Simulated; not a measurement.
# AlNH2 (singlet): correlated methods under varied settings at distance Al1–H3 = 2.170 Å

Aim: run AlNH2 (singlet) at one geometry under a spread of methods and options, and see what each costs and gives.

The runs use an electronic-structure code, Gaussian basis; the settings change from run to run.

25 further runs of the same task are left out: 2 for a mislabelled method, 14 that didn't finish, 9 set aside as unsound or not needed.

## Step 1: What is computed

The geometry derives from a PBE0/def2-TZVP stationary point (not a proven minimum). One bond is set to the value named and the two fragments are kept rigid.

4 atoms, charge 0, spin multiplicity 1.

Atoms are counted from 1 here; the program's logs count them from 0.

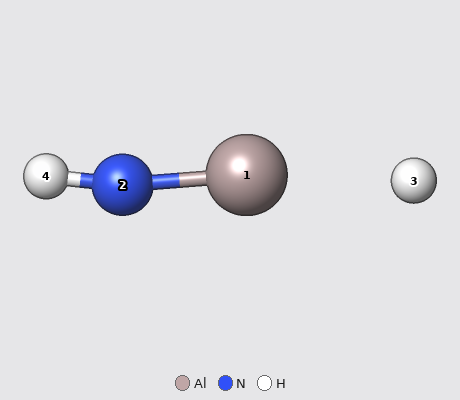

The geometry (aluminium light grey, nitrogen blue, hydrogen white); atoms are numbered from 1 in the order of the file.

Geometry (Å):

```
Al    0.0000   -0.0326    0.5120
N     0.0000    0.0267   -1.1009
H     0.0000    0.1308    2.6758
H     0.0000   -0.1249   -2.0868
```

## Step 2: BCCD on UHF/cc-pVDZ

File in.yaml:

```yaml
crystal:
  periodic: [false, false, false]
  atoms:
    - {symbol: Al, position_ang: [0.000000, -0.032580, 0.511952]}
    - {symbol: N, position_ang: [0.000000, 0.026654, -1.100934]}
    - {symbol: H, position_ang: [0.000000, 0.130790, 2.675793]}
    - {symbol: H, position_ang: [0.000000, -0.124864, -2.086811]}
basis:
  gaussian: {orbitals: cc-pVDZ}
magnetization: {spin_polarized: true, initial_magnetization: 0}
correlation: {method: bccd, electrons: all}
```

Launch:

```console
$ dft run in.yaml --threads 1 --pin off --events-out ev --progress --plain --max-ram 2393MiB
```

Log, cut to the lines that bear on the results:

```text
Functional definition: HF
  name "HF"
  cite "Fock, Z. Phys. 61, 126 (1930) doi:10.1007/BF01340294"
  parent pbe
[...]
404 factors; integrals over basis functions are off by at most 1.3e-3 eV
[...]
mean field -8092.78052026 eV, -297.4041986360 hartree, gradient 2.5e-6 eV, S^2 0.145500; 18 other end points of the search recorded, 0 dependent functions left out
determinant -8092.78052026 eV, -297.4041986360 hartree, with singles and doubles -8100.14269271 eV, -297.6747534833 hartree
determinant -8092.04668012 eV, -297.3772305082 hartree, with singles and doubles -8098.00444183 eV, -297.5961742126 hartree
determinant -8091.91958646 eV, -297.3725599023 hartree, with singles and doubles -8097.90350234 eV, -297.5924647547 hartree
determinant -8090.35564962 eV, -297.3150862834 hartree, with singles and doubles -8096.05222037 eV, -297.5244313975 hartree
reference -8092.78052026 eV, -297.4041986360 hartree; 11, 11 occupied and 31, 31 virtual orbitals, 404 factors
second order -6.80736064 eV of doubles, -0.00000000 eV of singles
cycle   1  -7.32248521 eV  change    4.0e-2 eV  update   3.5e-2
[...]
cycle  13  -7.33808065 eV  change    5.2e-7 eV  update   1.2e-5
WARN: the results are in doubt because among natural orbitals full CI differs from the method by -0.102 eV
Total energy: -8100.11860091 eV, -297.6738681260 hartree
In doubt: among natural orbitals full CI differs from the method by -0.102 eV
```

Wall time 11 s (1 thread of Arm Neoverse V1, shared host).

From the report: ⟨S²⟩ of the determinant 0.146 (pure singlet: 0.00); correlation -7.3381 eV; largest double amplitude 0.15. The program marks this result as in doubt; its last lines say why.

## Step 3: NEVPT2(2,6)/cc-pVDZ

Edit in.yaml of step 2 so:

```diff
@@ -9,3 +9,2 @@
   gaussian: {orbitals: cc-pVDZ}
-magnetization: {spin_polarized: true, initial_magnetization: 0}
-correlation: {method: bccd, electrons: all}
+correlation: {method: sc_nevpt2, electrons: outside_noble_gas, active_space: {window: {electrons: 2, orbitals: 6}}}
```

Launched as before.

Log, cut to the lines that bear on the results:

```text
Functional definition: HF
  name "HF"
  cite "Fock, Z. Phys. 61, 126 (1930) doi:10.1007/BF01340294"
  parent pbe
[...]
404 factors; integrals over basis functions are off by at most 1.3e-3 eV
[...]
mean field -8092.77134918 eV, -297.4038616051 hartree, gradient 2.2e-6 eV, S^2 0.000000; 0 other end points of the search recorded, 0 dependent functions left out; unrestricted orbitals would lower it
reference -8092.77134918 eV, -297.4038616051 hartree; 11, 11 occupied and 31, 31 virtual orbitals, 404 factors
state -8093.79097506 eV, -297.4413321649 hartree
state -8093.79097506 eV, -297.4413321649 hartree; corrected -8099.49155013 eV, -297.6508244346 hartree
state -8093.54255914 eV, -297.4322030482 hartree
state -8093.54255914 eV, -297.4322030482 hartree; corrected -8099.32760608 eV, -297.6447996019 hartree
state -8093.79097506 eV, -297.4413321649 hartree; corrected -8099.49155013 eV, -297.6508244346 hartree
[...]
Total energy: -8099.49155013 eV, -297.6508244346 hartree
```

It took 4.8 s on 1 thread of Arm Neoverse V1, shared host.

From the report: 36 determinants; active occupations 1.90, 0.08, 0.00, 0.00, 0.00, 0.00.

## Step 4: BCCD(T) on RHF/cc-pVDZ

Edit in.yaml of step 3 so:

```diff
@@ -9,2 +9,3 @@
   gaussian: {orbitals: cc-pVDZ}
-correlation: {method: sc_nevpt2, electrons: outside_noble_gas, active_space: {window: {electrons: 2, orbitals: 6}}}
+magnetization: {spin_polarized: false}
+correlation: {method: bccd_t, electrons: all}
```

Launched as before.

Log, cut to the lines that bear on the results:

```text
Functional definition: HF
  name "HF"
  cite "Fock, Z. Phys. 61, 126 (1930) doi:10.1007/BF01340294"
  parent pbe
[...]
404 factors; integrals over basis functions are off by at most 1.3e-3 eV
[...]
mean field -8092.77134918 eV, -297.4038616051 hartree, gradient 2.2e-6 eV, S^2 0.000000; 0 other end points of the search recorded, 0 dependent functions left out; unrestricted orbitals would lower it
reference -8092.77134918 eV, -297.4038616051 hartree; 11, 11 occupied and 31, 31 virtual orbitals, 404 factors
second order -6.94947025 eV of doubles, -0.00000000 eV of singles
cycle   1  -6.89578098 eV  change    5.4e-2 eV  update   1.3e-1
[...]
cycle  13  -7.34724902 eV  change    9.9e-6 eV  update   8.0e-6
perturbative correction -0.37004951 eV, -0.0135990686 hartree
Total energy: -8100.48864772 eV, -297.6874670951 hartree
```

Wall time 0.99 s (1 thread of Arm Neoverse V1, shared host).

From the report: correlation -7.7173 eV; largest double amplitude 0.15.

## Step 5: CCSDT(Q)/B on RHF/6-31G

Edit in.yaml of step 4 so:

```diff
@@ -8,4 +8,6 @@
 basis:
-  gaussian: {orbitals: cc-pVDZ}
+  gaussian: {orbitals: 6-31G}
 magnetization: {spin_polarized: false}
-correlation: {method: bccd_t, electrons: all}
+correlation: {method: ccsdt_q_b, electrons: valence, diis_vectors: 4}
+scf: {omitted_lower_state_checks: [cluster_reference]}
+output: {forces: true}
```

Same command.

Log, cut to the lines that bear on the results:

```text
Functional definition: HF
  name "HF"
  cite "Fock, Z. Phys. 61, 126 (1930) doi:10.1007/BF01340294"
  parent pbe
[...]
553 factors; integrals over basis functions are off by at most 1.2e-7 eV
[...]
mean field -8091.35190687 eV, -297.3516980620 hartree, gradient 3.3e-6 eV, S^2 0.000000; 0 other end points of the search recorded, 0 dependent functions left out; unrestricted orbitals would lower it
6 core orbitals not correlated: weight in the atoms' cores, before any rotation towards them, 1.000 or more for the frozen orbitals, at most 0.000 for the correlated occupied ones
reference -8091.35190687 eV, -297.3516980620 hartree; 5, 5 occupied and 15, 15 virtual orbitals, 553 factors
second order -4.79974476 eV of doubles, -0.00000000 eV of singles
cycle   1  -4.64946384 eV  change    1.5e-1 eV  update   1.6e-1
[...]
cycle  23  -5.48753243 eV  change   -9.1e-8 eV  update   6.9e-7
perturbative correction -0.01458303 eV, -0.0005359164 hartree
[...]
Total energy: -8096.85402233 eV, -297.5538970757 hartree
Atom 0 at     0.000000    -0.032580     0.511952 Å, force     0.000000     0.045687     4.920793 eV/Å
Atom 1 at     0.000000     0.026654    -1.100934 Å, force    -0.000000     0.116095    -1.998566 eV/Å
Atom 2 at     0.000000     0.130790     2.675793 Å, force     0.000000    -0.148566    -2.447339 eV/Å
Atom 3 at     0.000000    -0.124864    -2.086811 Å, force    -0.000000    -0.013215    -0.474889 eV/Å
Dipole moment:    -0.000000    -0.072324     0.182844 e Å
Checks for a lower state left out: cluster_reference
```

Wall time 6 s (1 thread of Arm Neoverse V1, shared host).

From the report: correlation -5.5021 eV; T1 0.034; largest double amplitude 0.18.

## Step 6: CCSDT on RHF/def2-mTZVP

Edit in.yaml of step 5 so:

```diff
@@ -8,6 +8,5 @@
 basis:
-  gaussian: {orbitals: 6-31G}
+  gaussian: {orbitals: def2-mTZVP}
 magnetization: {spin_polarized: false}
-correlation: {method: ccsdt_q_b, electrons: valence, diis_vectors: 4}
-scf: {omitted_lower_state_checks: [cluster_reference]}
+correlation: {method: ccsdt, electrons: valence}
 output: {forces: true}
```

Same command.

Log, cut to the lines that bear on the results:

```text
Functional definition: HF
  name "HF"
  cite "Fock, Z. Phys. 61, 126 (1930) doi:10.1007/BF01340294"
  parent pbe
[...]
716 factors; integrals over basis functions are off by at most 2.1e-7 eV
[...]
mean field -8093.30709941 eV, -297.4235500628 hartree, gradient 2.5e-6 eV, S^2 0.000000; 1 other end points of the search recorded, 0 dependent functions left out; unrestricted orbitals would lower it
6 core orbitals not correlated: weight in the atoms' cores, before any rotation towards them, 1.000 or more for the frozen orbitals, at most 0.000 for the correlated occupied ones
reference -8093.30709941 eV, -297.4235500628 hartree; 5, 5 occupied and 36, 36 virtual orbitals, 716 factors
second order -6.64405723 eV of doubles, -0.00000000 eV of singles
cycle   1  -6.57459771 eV  change    6.9e-2 eV  update   1.4e-1
[...]
cycle  20  -7.42403098 eV  change   -8.4e-7 eV  update   5.4e-7
[...]
Total energy: -8100.73113040 eV, -297.6963781693 hartree
Atom 0 at     0.000000    -0.032580     0.511952 Å, force    -0.000000     0.076277     3.436579 eV/Å
Atom 1 at     0.000000     0.026654    -1.100934 Å, force     0.000000     0.211784    -0.393724 eV/Å
Atom 2 at     0.000000     0.130790     2.675793 Å, force    -0.000000    -0.170718    -2.595413 eV/Å
Atom 3 at     0.000000    -0.124864    -2.086811 Å, force     0.000000    -0.117343    -0.447442 eV/Å
Dipole moment:    -0.000000    -0.065009     0.332453 e Å
```

It took 26 s on 1 thread of Arm Neoverse V1, shared host.

From the report: correlation -7.4240 eV; T1 0.032; largest double amplitude 0.17.

## Step 7: The runs in one table

 † marks a result that the program doubts.

```
                  level         correlated  functions  energy (eV)    time
  BCCD on UHF/cc-pVDZ †                all         42   -8100.1186    11 s
    NEVPT2(2,6)/cc-pVDZ  outside noble gas         42   -8099.4916   4.8 s
 BCCD(T) on RHF/cc-pVDZ                all         42   -8100.4886  0.99 s
CCSDT(Q)/B on RHF/6-31G            valence         26   -8096.8540     6 s
CCSDT on RHF/def2-mTZVP            valence         47   -8100.7311    26 s
```

## Step 8: Results

| quantity | value |
| --- | --- |
| runs | 5 |
| quickest | BCCD(T) on RHF/cc-pVDZ, 0.99 s |
| slowest | CCSDT on RHF/def2-mTZVP, 26 s |

**Reading.** Total energies in different bases, with other cores or another treatment of relativity can't be set against each other. CCSDT on RHF/def2-mTZVP took 26 times as long as BCCD(T) on RHF/cc-pVDZ; the jobs differ in more than the method.
